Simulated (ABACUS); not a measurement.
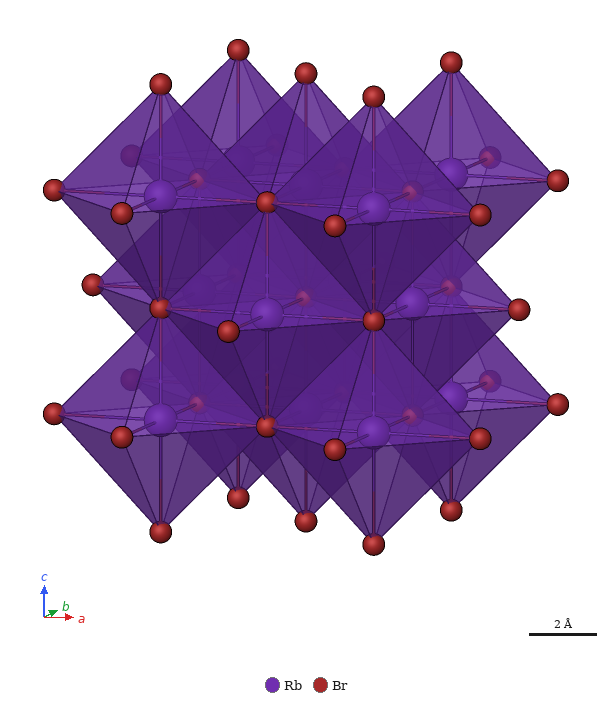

Figure 1. The structure as given in the input (polyhedral view of the cell 4 times as large as that of the calculation, set on its symmetry axes, seen slightly off an axis; polyhedra are completed across the faces of the cell).

## Run report: RbBr, band-structure run (part 1 of 2)

The run: band-structure run of RbBr (2 atoms in the cell). Method and program: Kohn-Sham DFT of a periodic cell, PBE, spin-orbit coupling, PseudoDojo NC FR 0.4 PBE stringent, no spin polarisation (ABACUS 3.10.1).

The structure derives from an entry of the Crystallography Open Database. It belongs to a series of runs on one base structure; here: bands on the converged density.

### Input
```
INPUT_PARAMETERS
suffix              RbBr
calculation         nscf
basis_type          lcao
pseudo_dir          ./
orbital_dir         ./
symmetry            -1
dft_functional      pbe
ecutwfc             100.0
pseudo_rcut         10
nspin               4
nbands              46
ks_solver           genelpa
smearing_method     fd
smearing_sigma      0.00367493
scf_thr             1e-07
scf_nmax            100
mixing_type         broyden
mixing_beta         0.4
noncolin            0
lspinorb            1
init_chg            file
out_band            1
```

### File STRU
```
ATOMIC_SPECIES
Rb 85.4678 Rb.upf
Br 79.9040 Br.upf

NUMERICAL_ORBITAL
Rb_confined-atom_10au_3s2p1d.orb
Br_confined-atom_7au_2s2p2d.orb

LATTICE_CONSTANT
1.8897261246

LATTICE_VECTORS
0.0000000000 3.4270000000 3.4270000000
3.4270000000 0.0000000000 3.4270000000
3.4270000000 3.4270000000 0.0000000000

ATOMIC_POSITIONS
Cartesian

Rb
0.0
1
0.0000000000 0.0000000000 0.0000000000 1 1 1

Br
0.0
1
3.4270000000 3.4270000000 3.4270000000 1 1 1
```

### File KPT
```
K_POINTS
12
Line
0.00000000 0.00000000 0.00000000 10 // G
0.50000000 0.00000000 0.50000000 10 // X
0.50000000 0.25000000 0.75000000 10 // W
0.37500000 0.37500000 0.75000000 10 // K
0.00000000 0.00000000 0.00000000 10 // G
0.50000000 0.50000000 0.50000000 10 // L
0.62500000 0.25000000 0.62500000 10 // U
0.50000000 0.25000000 0.75000000 10 // W
0.50000000 0.50000000 0.50000000 10 // L
0.37500000 0.37500000 0.75000000 1 // K
0.62500000 0.25000000 0.62500000 10 // U
0.50000000 0.00000000 0.50000000 1 // X
```

Run on 4 threads of Intel Xeon @ 2.50GHz (Skylake/Cascade Lake), 16 GiB of memory available, shared host.

Launched with:
```bash
OMP_NUM_THREADS=1 mpirun -np 4 abacus > log
```

### Log
```
ABACUS v3.10.1

               Atomic-orbital Based Ab-initio Computation at UStc

 ------------------------------------------------------------------------------------

 READING GENERAL INFORMATION
                           global_out_dir = OUT.RbBr/
                           global_in_card = INPUT
                               pseudo_dir = ./
                              orbital_dir = ./
                                    DSIZE = 4
                                    GSIZE = 1

 READING UNITCELL INFORMATION
                                    ntype = 2
                  lattice constant (Bohr) = 1.88973
              lattice constant (Angstrom) = 1

 READING ATOM TYPE 1
                               atom label = Rb
                      L=0, number of zeta = 3
                      L=1, number of zeta = 2
                      L=2, number of zeta = 1
             number of atom for this type = 1
               magnetization of element 1 = [ 0, 0, 0 ]

 READING ATOM TYPE 2
                               atom label = Br
                      L=0, number of zeta = 2
                      L=1, number of zeta = 2
                      L=2, number of zeta = 2
             number of atom for this type = 1
               magnetization of element 2 = [ 0, 0, 0 ]

                        TOTAL ATOM NUMBER = 2
CARTESIAN COORDINATES ( UNIT =       1.889726124600 Bohr ).
    atom                   x                   y                   z     mag                  vx                  vy                  vz
tauc_Rb1            0.0000000000        0.0000000000        0.0000000000  0.0000        0.0000000000        0.0000000000        0.0000000000
tauc_Br1            3.4270000000        3.4270000000        3.4270000000  0.0000        0.0000000000        0.0000000000        0.0000000000

                          Volume (Bohr^3) = 543.211
                             Volume (A^3) = 80.4955

 Lattice vectors: (Cartesian coordinate: in unit of a_0)
                   +0              +3.427              +3.427
               +3.427                  +0              +3.427
               +3.427              +3.427                  +0
 Reciprocal vectors: (Cartesian coordinate: in unit of 2 pi/a_0)
              -0.1459             +0.1459             +0.1459
              +0.1459             -0.1459             +0.1459
              +0.1459             +0.1459             -0.1459
 The esolver type has been set to : ksdft_lcao

                PAO radial cut off (Bohr) = 10

 Read in pseudopotential file is Rb.upf
                     pseudopotential type = NC
          exchange-correlation functional = PBE
                 nonlocal core correction = 1
                        valence electrons = 9
                                     lmax = 2
                           number of zeta = 4
                     number of projectors = 10
                           L of projector = 0
                           L of projector = 0
                           L of projector = 1
                           L of projector = 1
                           L of projector = 1
                           L of projector = 1
                           L of projector = 2
                           L of projector = 2
                           L of projector = 2
                           L of projector = 2
                PAO radial cut off (Bohr) = 10

 Read in pseudopotential file is Br.upf
                     pseudopotential type = NC
          exchange-correlation functional = PBE
                 nonlocal core correction = 1
                        valence electrons = 17
                                     lmax = 2
                           number of zeta = 5
                     number of projectors = 10
                           L of projector = 0
                           L of projector = 0
                           L of projector = 1
                           L of projector = 1
                           L of projector = 1
                           L of projector = 1
                           L of projector = 2
                           L of projector = 2
                           L of projector = 2
                           L of projector = 2
     initial pseudo atomic orbital number = 28

 SETUP THE ELECTRONS NUMBER
            electron number of element Rb = 9
      total electron number of element Rb = 9
            electron number of element Br = 17
      total electron number of element Br = 17
            AUTOSET number of electrons:  = 26
                           occupied bands = 26
                                   NLOCAL = 64
                                   NBANDS = 46
                                   NBANDS = 46
                                   NLOCAL = 64

%%%%%%%%%%%%%%%%%%%%%%%%%%%%%%%%%%%%%%%%%%%%%%%%%%%%%%%%%%%%%%%%%%%%%%%%%%%%%%%%%%%%%%%%%%%%%%%%%%%%%%%%%%
 Warning: the number of valence electrons in pseudopotential > 1 for Rb: [Kr] 5s1
 Warning: the number of valence electrons in pseudopotential > 7 for Br: [Ar] 3d10 4s2 4p5
 Pseudopotentials with additional electrons can yield (more) accurate outcomes, but may be less efficient.
 If you're confident that your chosen pseudopotential is appropriate, you can safely ignore this warning.
%%%%%%%%%%%%%%%%%%%%%%%%%%%%%%%%%%%%%%%%%%%%%%%%%%%%%%%%%%%%%%%%%%%%%%%%%%%%%%%%%%%%%%%%%%%%%%%%%%%%%%%%%%

 SETUP THE PLANE WAVE BASIS
 energy cutoff for charge/potential (unit:Ry) = 400
            fft grid for charge/potential = [ 60, 60, 60 ]
                        fft grid division = [ 3, 3, 3 ]
        big fft grid for charge/potential = [ 20, 20, 20 ]
                                     nbxx = 2000
                                     nrxx = 54000

 SETUP PLANE WAVES FOR CHARGE/POTENTIAL
                    number of plane waves = 73265
                         number of sticks = 2335

 PARALLEL PW FOR CHARGE/POTENTIAL
     PROC   COLUMNS(POT)             PW
        1            584          18316
        2            584          18316
        3            584          18317
        4            583          18316
 --------------- sum -------------------
        4           2335          73265
                            number of |g| = 566
                                  max |g| = 36.1664
                                  min |g| = 0.0638606

----------- Double Check Mixing Parameters Begin ------------
mixing_type: broyden
mixing_beta: 0.4
mixing_gg0: 1
mixing_gg0_min: 0.1
mixing_beta_mag: 1.6
mixing_gg0_mag: 0
mixing_ndim: 8
----------- Double Check Mixing Parameters End ------------

 SETUP K-POINTS
                                    nspin = 4
                                   nkstot = 102
K-POINTS DIRECT COORDINATES
 KPOINTS    DIRECT_X    DIRECT_Y    DIRECT_Z  WEIGHT
       1  0.00000000  0.00000000  0.00000000  1.0000
       2  0.05000000  0.00000000  0.05000000  1.0000
       3  0.10000000  0.00000000  0.10000000  1.0000
       4  0.15000000  0.00000000  0.15000000  1.0000
       5  0.20000000  0.00000000  0.20000000  1.0000
       6  0.25000000  0.00000000  0.25000000  1.0000
       7  0.30000000  0.00000000  0.30000000  1.0000
       8  0.35000000  0.00000000  0.35000000  1.0000
       9  0.40000000  0.00000000  0.40000000  1.0000
      10  0.45000000  0.00000000  0.45000000  1.0000
      11  0.50000000  0.00000000  0.50000000  1.0000
      12  0.50000000  0.02500000  0.52500000  1.0000
      13  0.50000000  0.05000000  0.55000000  1.0000
      14  0.50000000  0.07500000  0.57500000  1.0000
      15  0.50000000  0.10000000  0.60000000  1.0000
      16  0.50000000  0.12500000  0.62500000  1.0000
      17  0.50000000  0.15000000  0.65000000  1.0000
      18  0.50000000  0.17500000  0.67500000  1.0000
      19  0.50000000  0.20000000  0.70000000  1.0000
      20  0.50000000  0.22500000  0.72500000  1.0000
      21  0.50000000  0.25000000  0.75000000  1.0000
      22  0.48750000  0.26250000  0.75000000  1.0000
      23  0.47500000  0.27500000  0.75000000  1.0000
      24  0.46250000  0.28750000  0.75000000  1.0000
      25  0.45000000  0.30000000  0.75000000  1.0000
      26  0.43750000  0.31250000  0.75000000  1.0000
      27  0.42500000  0.32500000  0.75000000  1.0000
      28  0.41250000  0.33750000  0.75000000  1.0000
      29  0.40000000  0.35000000  0.75000000  1.0000
      30  0.38750000  0.36250000  0.75000000  1.0000
[... 72 further k points ...]

           k-point number in this process = 102
       minimum distributed K point number = 102

[... K-POINTS CARTESIAN COORDINATES: 102 rows ...]

[... K-POINTS DIRECT COORDINATES: 102 rows ...]

 SETUP PLANE WAVES FOR WAVE FUNCTIONS
     energy cutoff for wavefunc (unit:Ry) = 100
              fft grid for wave functions = [ 60, 60, 60 ]
                    number of plane waves = 10849
                         number of sticks = 649

 PARALLEL PW FOR WAVE FUNCTIONS
     PROC   COLUMNS(POT)             PW
        1            162           2712
        2            163           2714
        3            162           2712
        4            162           2711
 --------------- sum -------------------
        4            649          10849

 SET NONLOCAL PSEUDOPOTENTIAL PROJECTORS
 SET NONLOCAL PSEUDOPOTENTIAL PROJECTORS
 max number of nonlocal projetors among all species is 10

 -------------------------------------------
 NONSELF-CONSISTENT
 -------------------------------------------

 SETUP SEARCHING RADIUS FOR PROGRAM TO SEARCH ADJACENT ATOMS
                  longest orb rcut (Bohr) = 10
   longest nonlocal projector rcut (Bohr) = 1.94
                     search radius (Bohr) = 23.9
              searching radius is (Bohr)) = 23.9
         searching radius unit is (Bohr)) = 1.89
                         PeriodicBoundary = 1
                        Radius(unit:lat0) = 12.6
                                   glayer = [ 5, 5, 5 ]
                             glayer_minus = [ 4, 4, 4 ]

Find the coordinate range of the input atom(unit:lat0).
                                  min_tau = [ -27.4, -27.4, -27.4 ]
                                  max_tau = [ 30.8, 30.8, 30.8 ]
                                BoxNumber = [ 9, 9, 9 ]

 SETUP EXTENDED REAL SPACE GRID FOR GRID INTEGRATION
                          real space grid = [ 60, 60, 60 ]
                 big cell numbers in grid = [ 20, 20, 20 ]
             meshcell numbers in big cell = [ 3, 3, 3 ]
                        extended fft grid = [ 27, 27, 27 ]
                dimension of extened grid = [ 75, 75, 75 ]
                            UnitCellTotal = 125
              Atom number in sub-FFT-grid = 2
    Local orbitals number in sub-FFT-grid = 64
                                ParaV.nnr = 37656
                                 init_chg = file
 try to read charge from file
 Read in the charge density: OUT.RbBr//RbBr-CHARGE-DENSITY.restart

 LCAO ALGORITHM --------------- ION=   1  ELEC=   1--------------------------------
[... levels at 102 k points of this process ...]

total magnetism (Bohr mag/cell)	1.05779e-13	-3.50017e-13	-4.36777e-13
       absolute magnetism (Bohr mag/cell) = 2.01933e-12

 Density error is 0.00000000000
----------------------------------------------------------
     Energy           Rydberg                 eV
----------------------------------------------------------
 E_KohnSham     -325.1014389939      -4423.2319983166
 E_KS(sigma->0) -325.1014389939      -4423.2319983166
 E_Harris       -325.1014389939      -4423.2319983166
 E_band         -47.8202503976       -650.6278851935
 E_one_elec     -217.7549829989      -2962.7085366781
 E_Hartree      108.1173641789       1471.0122055748
 E_xc           -58.7445047938       -799.2599913841
 E_Ewald        -156.7193153802      -2132.2756758291
 E_entropy(-TS) -0.0000000000        -0.0000000000
 E_descf        0.0000000000         0.0000000000
 E_exx          0.0000000000         0.0000000000
 E_Fermi        0.3000527915         4.0824276653
```
